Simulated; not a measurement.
**Screened interactions in LiMoO2 (R-3m)**

How strongly is the local Coulomb interaction screened in LiMoO2 (R-3m)?

Program: an electronic-structure code. Level of theory: non-magnetic LDA, then constrained RPA, plane waves, PAW. Results are calculated unless marked as measured.

## Step 1: Starting point

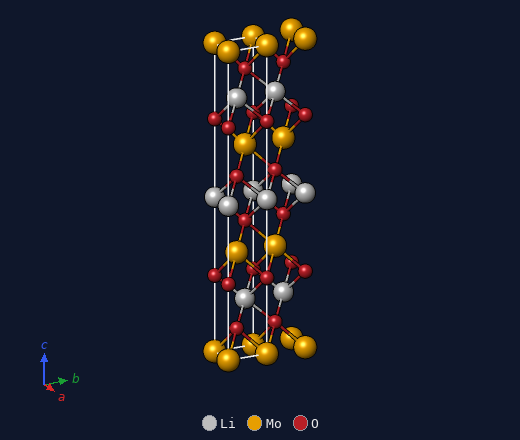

The cell as given, slightly off an axis (lithium light grey, molybdenum orange, oxygen red). 1×2×1 cells are drawn. This picture shows the conventional cell, with its axes. Bonds to atoms that aren't drawn are left out. Some periodic images of atoms are drawn too.

As a file:

```cif
data_structure
_symmetry_space_group_name_H-M 'R-3m:H'
_symmetry_Int_Tables_number 166
_cell_length_a 2.7693
_cell_length_b 2.7693
_cell_length_c 16.0495
_cell_angle_alpha 90.000
_cell_angle_beta 90.000
_cell_angle_gamma 120.000
_cell_volume 106.59
loop_
_atom_site_label
_atom_site_type_symbol
_atom_site_symmetry_multiplicity
_atom_site_Wyckoff_symbol
_atom_site_fract_x
_atom_site_fract_y
_atom_site_fract_z
_atom_site_occupancy
Li1 Li 3 b 0.66667 0.33333 0.83333 1
Mo1 Mo 3 a 0.00000 0.00000 0.00000 1
O1 O 6 c 0.33333 0.66667 0.91306 1
```

The cell and positions are those that the Materials Project relaxed with its own functionals (PBE, PBE+U or r2SCAN), kept fixed. The program's search for lower electronic states was switched off, so nothing shows that the state found is the lowest. The default PAW set here is soft_2. Its files were made with PBE.

## Step 2: LDA bands and orbital weights

This step: DFT, LDA, plane waves, PAW.

Contents of input.yaml:

```yaml
crystal:
  lattice:
    - [-4.39417466, -2.43600495, 2.43600495]
    - [-2.43600495, -4.39417466, 2.43600495]
    - [-2.43600495, -2.43600495, 4.39417466]
  atoms:
    - { symbol: Li, position: [0.5, 0.5, 0.5] }
    - { symbol: Mo, position: [0.0, 0.0, 0.0] }
    - { symbol: O, position: [0.24639321, 0.24639321, 0.24639321] }
    - { symbol: O, position: [0.75360679, 0.75360679, 0.75360679] }
kpoints:
  mp_grid: { grid: [10, 10, 10] }
  band_path:
    path:
      - [[0.0, 0.0, 0.0], [0.5, 0.5, 0.5], [0.81844735, 0.18155265, 0.5]]
      - [[0.5, -0.18155265, 0.18155265], [0.5, 0.0, 0.0], [0.0, 0.0, 0.0], [0.34077632, -0.34077632, 0.0]]
      - [[0.65922368, 0.0, 0.34077632], [0.5, 0.0, 0.5], [0.0, 0.0, 0.0]]
    npoints: 10
hamiltonian:
  xc: lda
scf:
  occupations: { method: gaussian, width: 0.08 }
  n_extra_bands: 19
  max_iter: 150
  lower_state_search: "off"
output:
  eigenvalues: true
  fatbands: true
  write_density: true
  write_potential: true
  elf: true
  volumetric_format: npy
```

Run with:

```
dft run input.yaml --threads 4 --pin off --max-ram 9216MiB --backend cpu --events-out ev --progress --plain --runs-dir out
```

Numbers of over 12 decimals in the logs are rounded to 6 here.

Output:

```text
basis.fft_grid_basis auto: the FFT boxes are laid along the combinations [[1, -1, 0], [0, 1, 0], [0, -1, 1]] of the cell's own vectors, 2.769, 5.584 and 2.769 Å long. The dense box has 20×40×20 points. Along the cell's own vectors, as sized, it would have 40×40×40, 4.00 times as many. Of the 12 symmetry operations that the crystal satisfies within crystal.symmetry.tolerance (time reversal apart; of a slab, those that [...]
scf.n_extra_bands = 19 over 15 filled bands (N_el = 29.0): the run solves 34 bands
Engine: dft, aarch64-unknown-linux-gnu
Pseudopotentials: kind: paw
Pseudopotential: Li, paw, valence charge 3, recommended cutoff 420 eV (normal), Li.paw
Pseudopotential: Mo, paw, valence charge 14, recommended cutoff 420 eV (normal), Mo.paw
Pseudopotential: O, paw, valence charge 6, recommended cutoff 420 eV (normal), O.paw
Functional definition: SPW92
  exchange = slater_x
  correlation = pw_c
Crystal: 4 atoms, lattice volume = 35.531 Å³
Basis set: ecut = 420 eV, 707 PW (Γ), FFT grids on a1−a2, a2, −a2+a3
Bands: 34, of which v1, the nominal top of the filled ones, is band 15 counted from 1 (14 counted from 0)
Symmetry: 12 space group operations
Space group: R-3m (ITA 166), of the structure as read, at distance tolerance 3.3e-5 Å
k-points: 116 of 1000
Non-local potential: Li, projectors of the file, l = 0: 3, l = 1: 2, l = 2: 1
Non-local potential: Mo, projectors of the file, l = 0: 3, l = 1: 2, l = 2: 2, l = 3: 1
Non-local potential: O, projectors of the file, l = 0: 2, l = 1: 2, l = 2: 1
PAW form: soft (Blöchl's): semilocal exchange-correlation on the pseudo side does not see the compensation charge
PAW frozen core: Mo, regenerated for the run's functional, and the local potential with it (the file was generated under x = pbe(κ = 0.804, μ = 0.219515), c = pbe(β = 0.066725))
PAW frozen core: O, regenerated for the run's functional, and the local potential with it (the file was generated under x = pbe(κ = 0.804, μ = 0.219515), c = pbe(β = 0.066725))
PAW one-centre angular grid: Li, 110 points (default); XC on 64 Gauss nodes
PAW one-centre angular grid: Mo, 590 points (default); XC on 64 Gauss nodes
PAW one-centre angular grid: O, 110 points (default); XC on 64 Gauss nodes
Initial density: superposition of atomic densities (neutral atoms: chi_scale 0, normalization atom), corrected by the library's trained network
Initial wavefunctions: pseudopotential atomic-orbital guess
Functional: x = slater, c = lda
SCF iter   1: F=—  HF=-6158.004481 eV  |F-HF|=—  |Δ(HF+E_count)|=         —  Δρ=1.57e-2  dr2=1.00e-1  ethr=1.77e-3  ⟨swp⟩=5.1  Hψ=18670  notcnv=0  defer=788
preconditioner: auto → none  [metal: Δε(μ)=0.011 eV  Ē_g=23.708 eV  σ=0.080 eV  W_gap=0.07  n_scr=4 (ndim 8)  ℏωp=27.2 eV  f_vac=0.000  D(μ)=1.92/eV (n_scr^D=22)  sad-step TF]
SCF iter   2: F=—  HF=-6157.986412 eV  |F-HF|=—  |Δ(HF+E_count)|=   1.81e-2  Δρ=8.82e-3  dr2=6.40e-2  ethr=3.46e-4  ⟨swp⟩=1.3  Hψ=4922  notcnv=0  defer=1153
SCF iter   3: F=—  HF=-6157.967672 eV  |F-HF|=—  |Δ(HF+E_count)|=   1.87e-2  Δρ=2.32e-3  dr2=1.29e-3  ethr=2.21e-4  ⟨swp⟩=2.0  Hψ=3686  notcnv=0  defer=1153
SCF iter   4: F=—  HF=-6157.967290 eV  |F-HF|=—  |Δ(HF+E_count)|=   3.82e-4  Δρ=5.96e-4  dr2=1.05e-4  ethr=4.44e-6  ⟨swp⟩=2.0  Hψ=3186  notcnv=0  defer=1153
SCF iter   5: F=—  HF=-6157.967263 eV  |F-HF|=—  |Δ(HF+E_count)|=   2.68e-5  Δρ=1.41e-4  dr2=9.47e-6  ethr=3.63e-7  ⟨swp⟩=2.1  Hψ=3282  notcnv=0  defer=1153
SCF iter   6: F=—  HF=-6157.967261 eV  |F-HF|=—  |Δ(HF+E_count)|=   2.35e-6  Δρ=2.05e-5  dr2=1.42e-7  ethr=3.27e-8  ⟨swp⟩=1.9  Hψ=3581  notcnv=0  defer=1377
SCF iter   7: F=-6157.967261 eV  HF=-6157.967261 eV  |F-HF|=1.73e-10  |Δ(HF+E_count)|=   1.80e-8  Δρ=3.01e-6  dr2=1.43e-9  ethr=3.45e-10  ⟨swp⟩=8.0  Hψ=19131  notcnv=0
SCF 1 converged in 7 iterations: F = -6157.967261 eV  dr2 = 1.43e-9
  greatest PAW one-centre occupation: 1.000 electrons in one spin orbital (limit 2), on the Li atom at site 0 (counted from 0), in its partial waves of l = 0
NSCF: frozen V_eff on 73 k-points
SCF converged after 7 iterations
Free energy (F): -6157.967261 eV
Harris-Foulkes:  -6157.967261 eV  (|F-HF|=1.73e-10)
Internal energy: -6157.961137 eV  (E = F + TS)
E sigma→0 (E₀):  -6157.964199 eV
Entropy (-TS):   -0.006124 eV (-1.531 meV/atom)
Fermi energy:    14.064025 eV
--- Per-component energies (eV) ---
  E_band       = -171.781155
  E_kinetic    = 815.253145
  E_local      = -1819.014839  (includes V_loc(G=0)·N_el)
  E_nonlocal   = 214.306384
  E_hartree    = 640.275301
  E_xc         = -339.553306
  E_vxc        = -430.971590  (∫ρ·V_xc dr)
  E_paw        = -3401.837760  (= ΣΔE_a)
  E_vpaw       = -231.910654  (= ΣTr[D̂ρ^β])
  E_aug_tail   = 0.005028  (compensation charges beyond the density's cutoff)
  E_ewald      = -2268.061747
  E_core_change = 0.666659  (= ΣΔE_core)
  E_smearing   = -0.006124  (= −TS)
  E_closure    = 0.000000  (closes the sum)
  Σ components = -6157.967261   (vs F -6157.967261, Δ=0.00e0)
--- Band table (eV; the first three rows and the last of 116) ---
  k-point 0: bands = [... 11 lower, 11.0360, 11.0360, 12.1028, 13.4086, 13.4086, 16.6628, 16.6628, 18.1776, ... 15 higher]
  k-point 1: bands = [... 11 lower, 10.3484, 10.8033, 12.2301, 13.3014, 13.6872, 16.5175, 16.7411, 18.6605, ... 15 higher]
  k-point 2: bands = [... 11 lower, 10.0239, 10.4677, 12.1078, 13.5436, 14.3522, 16.5965, 16.9394, 19.7473, ... 15 higher]
  k-point 115: bands = [... 11 lower, 10.9625, 10.9625, 12.7937, 13.4448, 13.4448, 16.6411, 16.6411, 18.6265, ... 15 higher]
```

The job ended after 2.3 s (4 threads of Arm Neoverse V2, shared host; peak memory 0.4 GiB; 8.5 s of CPU time).

The electronic bands at the labelled points (eV, zero at the Fermi level):

```csv
point,band 12,band 13,band 14,band 15,band 16,band 17,band 18,band 19
Γ,-3.03,-3.03,-1.96,-0.66,-0.66,2.60,2.60,4.11
T,-3.10,-3.10,-1.27,-0.62,-0.62,2.58,2.58,4.56
H2,-5.42,-4.80,-0.33,0.06,1.57,3.56,3.56,9.45
jump to H0,-5.42,-4.80,-0.33,0.06,1.57,3.56,3.56,9.45
L,-4.39,-3.61,-2.99,2.60,2.67,3.06,3.44,7.22
Γ,-3.03,-3.03,-1.96,-0.66,-0.66,2.60,2.60,4.11
S0,-5.61,-4.80,-0.24,0.03,1.52,3.54,3.61,9.45
jump to S2,-5.61,-4.80,-0.24,0.03,1.52,3.54,3.61,9.45
F,-4.87,-3.93,-3.30,2.64,2.68,3.68,4.06,5.73
Γ,-3.03,-3.03,-1.96,-0.66,-0.66,2.60,2.60,4.11
```

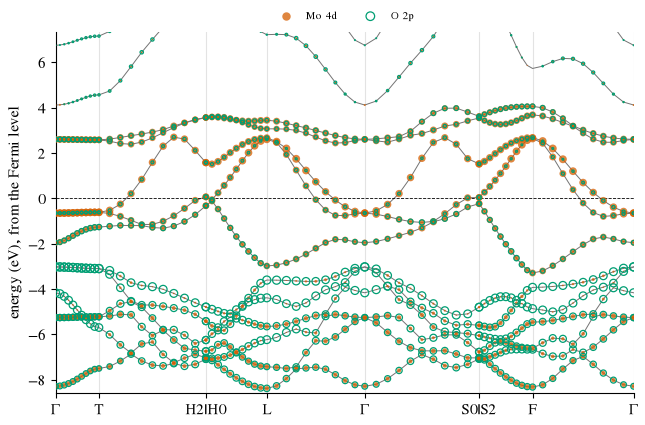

Electronic bands along the path; dots are coloured as in the legend, and their area grows with the weight.

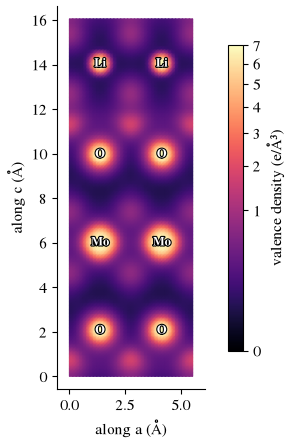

Valence density in the ac plane of the conventional cell at fractional y = 0.000, with atoms of Li and Mo and O within 0.2 Å of it. It is the smooth field of the valence electrons, not physical close to the nuclei. The map starts off the cell's origin, so that atoms lie inside it. The colour scale is stretched toward low values.

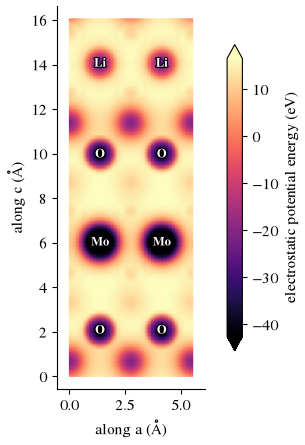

Electrostatic potential energy in the ac plane of the conventional cell at fractional y = 0.000, with atoms of Li and Mo and O within 0.2 Å of it. With pseudopotentials it is smooth inside the atoms' cores, unlike the true potential. The map starts off the cell's origin, so that atoms lie inside it.

## Step 3: Constrained RPA: Mo t2g, bands v2 to c1, 8×8×8 mesh, medium accuracy

Constrained RPA screens the interaction with every transition except those inside the target bands, which a later many-body model would treat itself.

This step: constrained RPA on LDA, plane waves, PAW.

input.yaml, the sections that differ from step 2:

```yaml
kpoints:
  mp_grid: { grid: [10, 10, 10] }
output:
  crpa:
    kmesh: [8, 8, 8]
    target_bands: [v2, c1]
    projections: [{ species: Mo, l: d, shell: 4, orbitals: [dxz, dyz, dxy] }]
  local_orbitals:
    kmesh: [8, 8, 8]
    orbitals: [{ species: Mo, l: d, shell: 4, orbitals: [dxz, dyz, dxy] }]
    window: { bands: [v2, c1] }
    seedname: lo
# crystal, hamiltonian, scf: as in step 2
```

Output:

```text
[...]
Crystal: 4 atoms, lattice volume = 35.531 Å³
Basis set: ecut = 420 eV, 707 PW (Γ)
Bands: 34, of which v1, the nominal top of the filled ones, is band 15 counted from 1 (14 counted from 0)
[... 1 set-up line as in the run before ...]
[...]
k-points: 116 of 1000
[...]
SCF iter   1: F=—  HF=-6158.004488 eV  |F-HF|=—  |Δ(HF+E_count)|=         —  Δρ=1.57e-2  dr2=1.00e-1  ethr=1.77e-3  ⟨swp⟩=5.1  Hψ=18653  notcnv=0  defer=780
[...]
SCF iter   7: F=-6157.967263 eV  HF=-6157.967263 eV  |F-HF|=1.70e-10  |Δ(HF+E_count)|=   1.80e-8  Δρ=3.01e-6  dr2=1.44e-9  ethr=3.45e-10  ⟨swp⟩=8.0  Hψ=19178  notcnv=0
SCF 1 converged in 7 iterations: F = -6157.967263 eV  dr2 = 1.44e-9
[...]
NSCF: frozen V_eff on 68 k-points
[...]
cRPA screening: q 1/512
cRPA screening: q 2/512
cRPA screening: q 8/512 (q-point 3)
cRPA screening: q 14/512 (q-point 4)
cRPA screening: q 20/512 (q-point 5)
cRPA screening: q 23/512 (q-point 10)
cRPA screening: q 29/512 (q-point 11)
cRPA screening: q 41/512 (q-point 12)
cRPA screening: q 53/512 (q-point 13)
cRPA screening: q 65/512 (q-point 14)
cRPA screening: q 77/512 (q-point 15)
cRPA screening: q 89/512 (q-point 16)
cRPA screening: q 95/512 (q-point 19)
cRPA screening: q 101/512 (q-point 20)
cRPA screening: q 113/512 (q-point 21)
cRPA screening: q 125/512 (q-point 22)
cRPA screening: q 137/512 (q-point 23)
cRPA screening: q 143/512 (q-point 28)
cRPA screening: q 149/512 (q-point 29)
cRPA screening: q 161/512 (q-point 30)
cRPA screening: q 167/512 (q-point 37)
cRPA screening: q 170/512 (q-point 74)
cRPA screening: q 172/512 (q-point 75)
cRPA screening: q 178/512 (q-point 76)
cRPA screening: q 184/512 (q-point 77)
cRPA screening: q 190/512 (q-point 78)
[...]
cRPA screening: q 474/512 (q-point 167)
cRPA screening: q 480/512 (q-point 174)
cRPA screening: q 486/512 (q-point 220)
cRPA screening: q 488/512 (q-point 221)
cRPA screening: q 494/512 (q-point 222)
cRPA screening: q 500/512 (q-point 229)
cRPA screening: q 506/512 (q-point 230)
cRPA screening: q 512/512 (q-point 293)
SCF converged after 7 iterations
Free energy (F): -6157.967263 eV
[...]
Internal energy: -6157.961138 eV  (E = F + TS)
E sigma→0 (E₀):  -6157.964200 eV
Entropy (-TS):   -0.006124 eV (-1.531 meV/atom)
Fermi energy:    14.064026 eV
[...]
--- Band table (eV; the first three rows and the last of 116) ---
  k-point 0: bands = [... 11 lower, 11.0360, 11.0360, 12.1028, 13.4086, 13.4086, 16.6628, 16.6628, 18.1776, ... 15 higher]
  k-point 1: bands = [... 11 lower, 10.3484, 10.8033, 12.2301, 13.3014, 13.6872, 16.5175, 16.7411, 18.6605, ... 15 higher]
  k-point 2: bands = [... 11 lower, 10.0239, 10.4677, 12.1078, 13.5436, 14.3522, 16.5965, 16.9394, 19.7473, ... 15 higher]
  k-point 115: bands = [... 11 lower, 10.9625, 10.9625, 12.7937, 13.4448, 13.4448, 16.6411, 16.6411, 18.6265, ... 15 higher]
--- cRPA (band scheme, projected local orbitals): target bands 14..16 (1-based), 3 Wannier function(s), 8×8×8 mesh, 32 bands' worth read of 37 solved, ecut_chi 136.0 eV, v(q+G=0) probe_charge, pair densities all_electron ---
  χ-basis size per q: N_G = 120..137
  window electrons = 3.0000, filled by tetrahedron_uncorrected; constrained ε̄⁻¹(q = 0, 0) head = 0.216675; min gauge Gram eig = 0.5091
  Kanamori averages over each shell's own Wannier functions (sites counted from 0, functions from 1):
    Site 1, 4D, 3 of 5 d orbitals (Wannier functions 1, 2, 3; wannier90's mr 2, 3, 5):
      screened: U = 3.0469 eV, U' = 2.4322 eV, J = 0.2826 eV
      screened, to within: U = 4.5e-3 eV, U' = 4.5e-3 eV, J = 4.9e-4 eV
      bare: V = 11.4399 eV, V' = 10.5181 eV, J = 0.3957 eV
  Hermiticity witness max|P − P†| over intra, direct and exchange elements: 1.78e-15 eV (screened), 1.82e-24 eV (bare)
  Reality witness max|Im| over intra, direct and exchange elements: 1.09e-20 eV (screened), 2.27e-20 eV (bare)
```

It took 19 min on 4 threads; peak memory 0.77 GiB.

Numbers from this step:

```yaml
u: 3.047 eV
u_prime_inter_orbital: 2.432 eV
j: 0.2826 eV
bare_v: 11.44 eV
bare_j: 0.3957 eV
stated_bound_on_u: 0.004432 eV
u_over_bare_v: 0.2663
electrons_in_the_window: 3.000
head_of_the_constrained_inverse_dielectric_matrix: 0.2167
least_eigenvalue_of_the_projection_s_overlap: 0.5091
target_functions: 3
bands_in_the_sums: 32
r_m_s_miss_of_the_model_bands: 0.01479 eV
width_of_the_target_bands: 5.991 eV
weight_of_the_projected_orbitals_in_the_window: 0.7506
```

On the Mo t2g shell, screening brings the on-site interaction from 11.4 eV down to U = 3.05 eV.

Kanamori averages over each shell's functions. Crpa shells, by row:

```csv
site,element,shell,orbitals,U (eV),U' (eV),J (eV),bare V (eV),bare V' (eV),bare J (eV),bound on U (eV)
2,Mo,4D,3,3.047,2.432,0.2826,11.44,10.52,0.3957,0.004432
```

Density-density elements U_iijj, eV. U matrix, by row:

```csv
orbital,Mo2 dxz,Mo2 dyz,Mo2 dxy
Mo2 dxz,3.047,2.432,2.432
Mo2 dyz,2.432,3.047,2.432
Mo2 dxy,2.432,2.432,3.047
```

Exchange elements U_ijji, eV. J matrix, by row:

```csv
orbital,Mo2 dxz,Mo2 dyz,Mo2 dxy
Mo2 dxz,-,0.283,0.283
Mo2 dyz,0.283,-,0.283
Mo2 dxy,0.283,0.283,-
```

Projected local orbitals of the target window. The electronic bands at the labelled points (eV, zero at the Fermi level; # counts the bands kept):

```csv
point,#1,#2,#3
Γ,-1.96,-0.66,-0.66
T,-1.27,-0.62,-0.62
H2,-0.35,0.05,1.55
jump to H0,-0.35,0.05,1.55
L,-2.99,2.60,2.67
Γ,-1.96,-0.66,-0.66
S0,-0.26,0.03,1.49
jump to S2,-0.26,0.03,1.49
F,-3.30,2.64,2.68
Γ,-1.96,-0.66,-0.66
```

The same for Kohn-Sham, solved directly:

```csv
point,#1,#2,#3
Γ,-1.96,-0.66,-0.66
T,-1.27,-0.62,-0.62
H2,-0.33,0.06,1.57
H0,-0.33,0.06,1.57
L,-2.99,2.60,2.67
Γ,-1.96,-0.66,-0.66
S0,-0.24,0.03,1.52
S2,-0.24,0.03,1.52
F,-3.30,2.64,2.68
Γ,-1.96,-0.66,-0.66
```

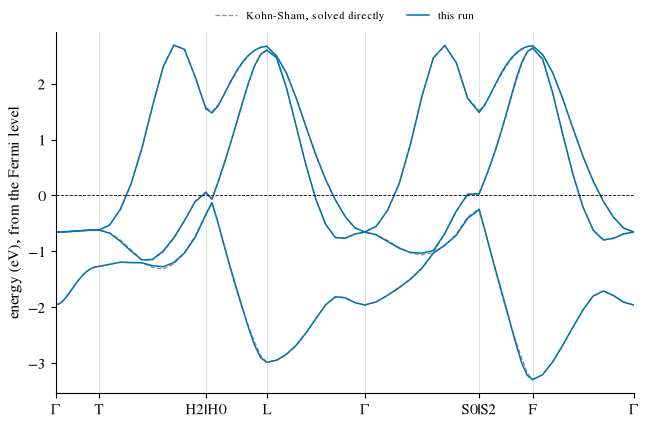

Electronic bands along the path; dashed: Kohn-Sham, solved directly.

Onsite levels, by row:

```csv
orbital,level less Fermi level (eV)
Mo2 dxz,0.0469
Mo2 dyz,0.0469
Mo2 dxy,0.0469
```

Largest distinct elements between sites. Hoppings, by row:

```csv
from,to,cell,distance (Å),t (eV)
Mo2 dyz,Mo2 dyz,0 -1 1,2.769,-1.125
Mo2 dxy,Mo2 dxy,0 -1 1,2.769,0.2598
Mo2 dxz,Mo2 dxy,0 1 -1,2.769,0.1173
Mo2 dyz,Mo2 dyz,0 -2 2,5.539,0.1094
Mo2 dxy,Mo2 dyz,-1 1 0,2.769,0.0718
Mo2 dxz,Mo2 dxz,3 0 -3,8.308,-0.0513
Mo2 dxz,Mo2 dyz,-2 2 0,5.539,-0.0442
Mo2 dyz,Mo2 dxz,0 0 -1,5.584,-0.039
Mo2 dxy,Mo2 dxy,-1 -1 2,4.797,0.0369
Mo2 dxy,Mo2 dyz,-2 1 1,4.797,-0.0353
Mo2 dxz,Mo2 dyz,1 1 -2,4.797,0.0325
Mo2 dyz,Mo2 dyz,-1 1 1,6.233,-0.0323
```

## Step 4: Results

```
Mo t2g : U 3.05 eV, U′ 2.43 eV, J 0.28 eV, bare V 11.4 eV
method : constrained RPA on non-magnetic LDA, 8×8×8 mesh, static; search for lower states off
```

What this shows: For Mo t2g, screening cuts the on-site interaction from 11.44 eV to 3.05 eV (27 %), while J goes only from 0.40 eV to 0.28 eV: the monopole is screened far more than the multipoles. U − 2J differs from U′ by +0.05 eV, so the Kanamori relation holds well. U is 0.51 times the width of the target bands. The parent state is non-magnetic and the interaction static (zero frequency); U depends on the window and the orbitals, so it belongs to this model alone. The bands cross the Fermi level under this constraint, which need not be the crystal's state: magnetic order, correlation or a lattice distortion may open a gap.

[Paths, hosts, dates, memory and timing lines, banners, echoed tables and standing remarks are left out of the program output.]

[Logs are printed without paths, hosts, clocks, repeated set-up lines and the standing remarks that a program may print on its own settings, such as how far it seeks lower states.]

[Runs of the session that timed out or met a known fault of the program may be left out.]

[Hosts, paths, dates, database ids (printed as entryN), source tags and the programs' standing remarks are cut or masked in the printed files.]
